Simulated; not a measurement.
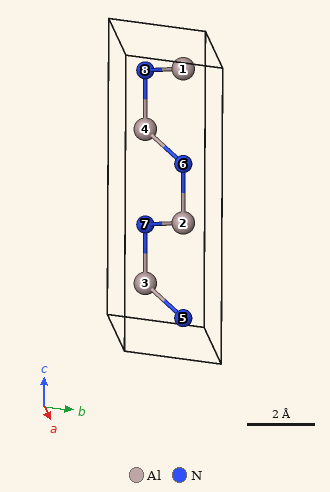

Fig. 1: The structure as given in the input (ball-and-stick view of the cell of the calculation, set on other vectors, seen at an oblique angle; atoms are numbered from 1 in the order of the input).

Single-point calculation, with input and output: AlN

The run: single-point calculation of AlN (P1, 8 atoms in the cell). Method and program: DFT PBEsol, scalar-relativistic, plane waves, PAW, no spin polarisation.

The structure derives from an entry of the Crystallography Open Database. Figures and captions count atoms from 1; the log counts them from 0 in places.

Log:
```
Engine: dft, x86_64-unknown-linux-gnu
Pseudopotentials: kind: paw
Pseudopotential: Al, paw, valence charge 3, recommended cutoff 420 eV (normal), Al.paw
Pseudopotential: N, paw, valence charge 5, recommended cutoff 420 eV (normal), N.paw
Functional definition: PBEsol
  exchange = pbesol_x
  correlation = pbesol_c
Crystal: 8 atoms, lattice volume = 81.172 Å³
Basis set: ecut = 520 eV, 2177 PW (Γ), exchange–correlation on 48×48×144 points (8 copies of the dense FFT grid, shifted against one another)
Bands: 24, of which v1, the nominal top of the filled ones, is band 16 counted from 1 (15 counted from 0)
Symmetry: 1 space group operations
Space group: P1 (ITA 1), of the structure as read, at distance tolerance 4.3e-5 Å
k-points: 98 of 192 (time reversal used)
Non-local potential: Al, projectors of the file, l = 0: 2, l = 1: 2, l = 2: 1
Non-local potential: N, projectors of the file, l = 0: 2, l = 1: 2, l = 2: 1
PAW form: soft (Blöchl's): semilocal exchange-correlation on the pseudo side does not see the compensation charge
PAW frozen core: Al, regenerated for the run's functional, and the local potential with it (the file was generated under x = pbe(κ = 0.804, μ = 0.2195149727645171), c = pbe(β = 0.06672455060314922))
PAW frozen core: N, regenerated for the run's functional, and the local potential with it (the file was generated under x = pbe(κ = 0.804, μ = 0.2195149727645171), c = pbe(β = 0.06672455060314922))
PAW one-centre angular grid: Al, 110 points (default); XC on 64 Gauss nodes
PAW one-centre angular grid: N, 110 points (default); XC on 64 Gauss nodes
Initial density: superposition of atomic densities (neutral atoms: chi_scale 0, normalization atom), corrected by the library's trained network
Initial wavefunctions: pseudopotential atomic-orbital guess
Functional: x = pbesol(κ = 0.804, μ = 0.12345679012345678), c = pbesol(β = 0.046)
SCF iter   1: F=—  HF=-3622.882922 eV  |F-HF|=—  |Δ(HF+E_count)|=         —  Δρ=1.02e-2  dr2=8.94e-2  ethr=1.77e-3  ⟨swp⟩=6.9  Hψ=13601  notcnv=0  defer=20
preconditioner: auto → none  [insulator: Δε(μ)=4.004 eV  Ē_g=13.114 eV  σ=0.050 eV  W_gap=1.00  n_scr=12 (ndim 8)  ℏωp=23.3 eV  f_vac=0.000  D(μ)=0.00/eV (n_scr^D=0)  ε∞_Penn≈4.2]
SCF iter   2: F=—  HF=-3622.857055 eV  |F-HF|=—  |Δ(HF+E_count)|=   2.59e-2  Δρ=1.59e-3  dr2=2.15e-3  ethr=2.79e-4  ⟨swp⟩=3.0  Hψ=4995  notcnv=0  defer=360
SCF iter   3: F=—  HF=-3622.856593 eV  |F-HF|=—  |Δ(HF+E_count)|=   4.62e-4  Δρ=5.68e-4  dr2=1.70e-4  ethr=6.73e-6  ⟨swp⟩=2.9  Hψ=3723  notcnv=0  defer=360
SCF iter   4: F=—  HF=-3622.856577 eV  |F-HF|=—  |Δ(HF+E_count)|=   1.63e-5  Δρ=1.37e-4  dr2=3.37e-5  ethr=5.31e-7  ⟨swp⟩=2.2  Hψ=3013  notcnv=0  defer=360
SCF iter   5: F=—  HF=-3622.856581 eV  |F-HF|=—  |Δ(HF+E_count)|=   3.95e-6  Δρ=2.37e-5  dr2=2.62e-7  ethr=1.05e-7  ⟨swp⟩=2.0  Hψ=3164  notcnv=0  defer=360
SCF iter   6: F=-3622.856581 eV  HF=-3622.856581 eV  |F-HF|=3.24e-8  |Δ(HF+E_count)|=  4.47e-10  Δρ=5.99e-6  dr2=4.27e-8  ethr=3.13e-10  ⟨swp⟩=12.2  Hψ=16183  notcnv=0
SCF 1 converged in 6 iterations: F = -3622.856581 eV  dr2 = 4.27e-8
  greatest PAW one-centre occupation: 0.798 electrons in one spin orbital (limit 2), on the N atom at site 4 (counted from 0), in its partial waves of l = 0
```

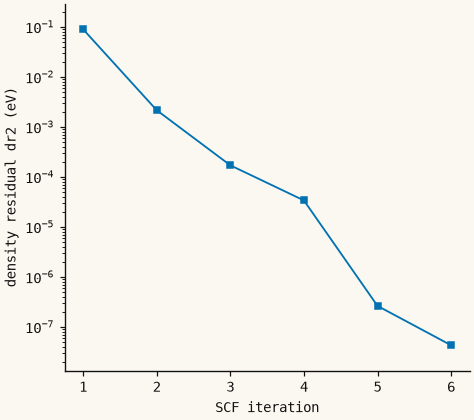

Fig. 2: Convergence of the self-consistent field: density residual dr2 against the SCF iteration. The residual falls at every step.

```
SCF converged after 6 iterations
Free energy (F): -3622.856581 eV
Harris-Foulkes:  -3622.856581 eV  (|F-HF|=3.24e-8)
Internal energy: -3622.856581 eV  (E = F + TS)
E sigma→0 (E₀):  -3622.856581 eV
Fermi energy:    9.582211 eV
--- Per-component energies (eV) ---
  E_band       = 65.374713
  E_kinetic    = 641.402148
  E_local      = -898.954849  (includes V_loc(G=0)·N_el)
  E_nonlocal   = 224.921776
  E_hartree    = 312.287090
  E_xc         = -404.514036
  E_vxc        = -432.041043  (∫ρ·V_xc dr)
  E_paw        = -2312.261533  (= ΣΔE_a)
  E_vpaw       = -94.527977  (= ΣTr[D̂ρ^β])
  E_aug_tail   = 0.000034  (compensation charges beyond the density's cutoff)
  E_ewald      = -1185.926162
  E_core_change = 0.188951  (= ΣΔE_core)
  E_smearing   = -0.000000  (= −TS)
  E_closure    = -0.000000  (closes the sum)
  Σ components = -3622.856581   (vs F -3622.856581, Δ=0.00e0)
--- Forces (eV/Å), atoms counted from 1 ---
  atom   1  Al     0.20745864     0.17714331    -7.32930926
  atom   2  Al     0.00391488     0.00639615     0.26609517
  atom   3  Al     0.06404551     0.25972383     0.80893930
  atom   4  Al    -0.02462373    -0.02929469     0.27273734
  atom   5  N     -0.07811626    -0.26576249     7.09929395
  atom   6  N     -0.00304236     0.00011585    -0.26668829
  atom   7  N      0.00732233     0.00423486    -0.28285495
  atom   8  N     -0.17696294    -0.15256128    -0.56821966
  max |Σ_I F_I| component: 6.40e-6 eV/Å
--- Stress (GPa, compression-positive) ---
        2.269677       0.156001       0.463647
        0.156014       1.178230       0.665713
        0.463645       0.665732      25.480786
  P = ⅓ Tr σ = 9.6429 GPa (96.429 kbar)
--- Band table (eV; the first three rows and the last of 98) ---
  k-point 0: bands = ["-8.2658", "-7.1483", "-6.7119", "-5.4497", "1.2516", "3.9336", "4.2277", "5.8637", "5.8929", "6.6672", "6.6714", "6.9591", "6.9777", "7.2637", "7.3462", "7.5374", "11.6270", "13.4308", "13.8548", "14.2257", "17.2795", "17.7209", "17.8106", "17.9907"]
  k-point 1: bands = ["-8.2309", "-7.3792", "-6.3459", "-5.6413", "1.6246", "2.7470", "5.4773", "5.8842", "5.9139", "6.6464", "6.6558", "6.8316", "6.9846", "7.0256", "7.2855", "7.4210", "12.0793", "12.9338", "13.8719", "14.3144", "17.2701", "17.6721", "17.7865", "18.0823"]
  k-point 2: bands = ["-8.0721", "-6.9725", "-6.5397", "-5.3424", "1.4820", "3.8318", "4.0094", "5.2424", "5.6738", "6.0400", "6.3546", "6.4946", "6.5899", "6.8276", "7.2723", "7.4460", "12.4717", "13.9931", "14.2132", "14.7955", "16.4370", "16.9000", "17.1327", "17.4773"]
  k-point 97: bands = ["-6.4032", "-5.5997", "-5.2757", "-4.9745", "1.1028", "1.7158", "2.1627", "2.7980", "4.4065", "4.7557", "5.3137", "5.5615", "5.7816", "6.2390", "6.5034", "6.7524", "12.1905", "12.8255", "12.9051", "13.2972", "16.2081", "16.5899", "17.0134", "17.8295"]
```

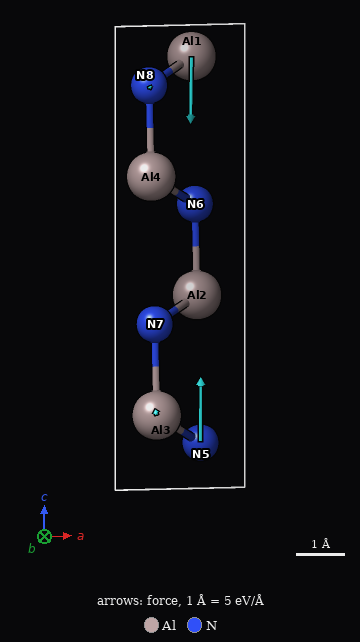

Fig. 3: Forces on the atoms as teal arrows (ball-and-stick view of the cell of the calculation, set on other vectors, along the b axis; atoms are numbered from 1 in the order of the input); the smallest are left out. The largest act on Al1 (7.33 eV/Å); N5 (7.10 eV/Å). The geometry is not a stationary point of this energy.

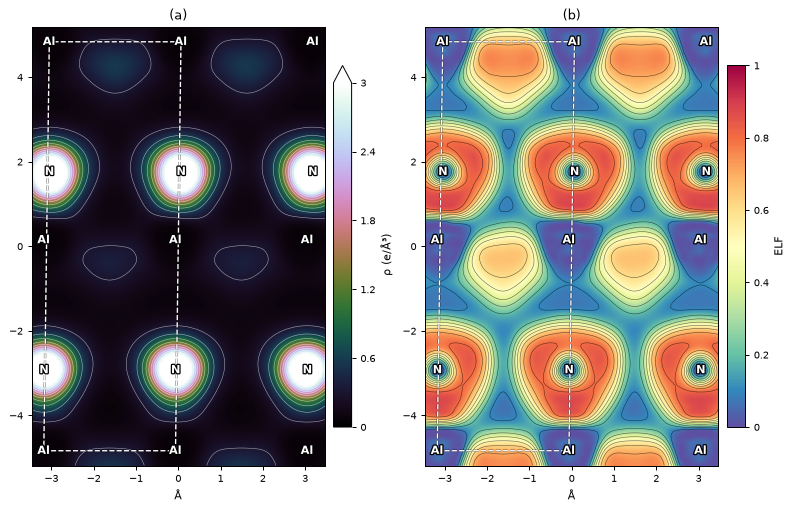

Fig. 4: (a) valence charge density (pseudo); (b) electron localisation function on the (100) plane of the conventional cell. Atoms in the plane: Al and N. Al–N (1.62 Å): ρ is about 1.1 e/Å³ halfway; the ELF is about 0.90 at the midpoint. Away from the nuclei the density in this plane falls to 0.08 e/Å³ at its lowest. In a PAW calculation such maps are meaningful between the atoms, not at the nuclei.

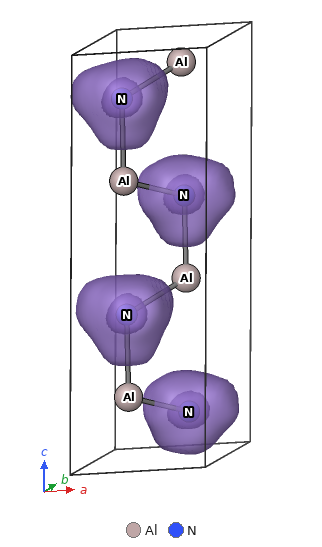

Fig. 5: Isosurface of the ELF at 0.7 (purple), seen slightly off an axis. Core shells and regions of very low density are left out. Sticks mark near contacts. The outline is the cell set on symmetry axes. Values along the shortest contacts: Al–N (1.62 Å): the ELF is about 0.90 at the midpoint.

This output came from the following input.

Input:
```yaml
crystal:
  lattice:
    - [-3.1137929129, 0.0, 0.0]
    - [-1.5568964565, -2.6966237647, 0.0]
    - [-0.1297413714, -0.2247186471, 9.6671109118]
  atoms:
    - { symbol: Al, position: [0.3333333333, 0.2556190933, 0.932570881] }
    - { symbol: Al, position: [0.3333333333, 0.2985788039, 0.4170543527] }
    - { symbol: Al, position: [0.6666666667, 0.6533919926, 0.1592960885] }
    - { symbol: Al, position: [0.6666666667, 0.6104322819, 0.6748126168] }
    - { symbol: "N", position: [0.3333333333, 0.325128152, 0.0984621756] }
    - { symbol: "N", position: [0.3333333333, 0.2821684413, 0.6139787039] }
    - { symbol: "N", position: [0.6666666667, 0.63698163, 0.3562204398] }
    - { symbol: "N", position: [0.6666666667, 0.5940219193, 0.8717369681] }
basis:
  ecutwfc: 520.0
kpoints:
  mp_grid: { grid: [8, 8, 3] }
hamiltonian:
  xc: pbesol
scf:
  occupations: { method: gaussian, width: 0.05 }
output:
  forces: true
  stress: true
  eigenvalues: true
  write_density: true
  write_potential: true
  elf: true
  volumetric_format: npy
```

Command:
```bash
dft run input.yaml --threads 2 --pin off --max-ram 4096MiB --backend cpu --events-out ev --progress --plain --runs-dir out
```

Results in brief:

```csv
quantity,value
outcome,converged
space group (tolerance 0.01 Å),P1 (1)
electrons treated,32
free energy,−3622.8566 eV
Fermi energy,9.582 eV
gap on the k-point mesh,4.09 eV
pressure,9.64 GPa
largest force (length of the vector),7.334 eV/Å
hardware,"2 threads of Intel Xeon (Granite Rapids), 32 GiB of memory available, shared host"
wall time,7 s (CPU time 14 s)
peak memory,0.53 GiB
```
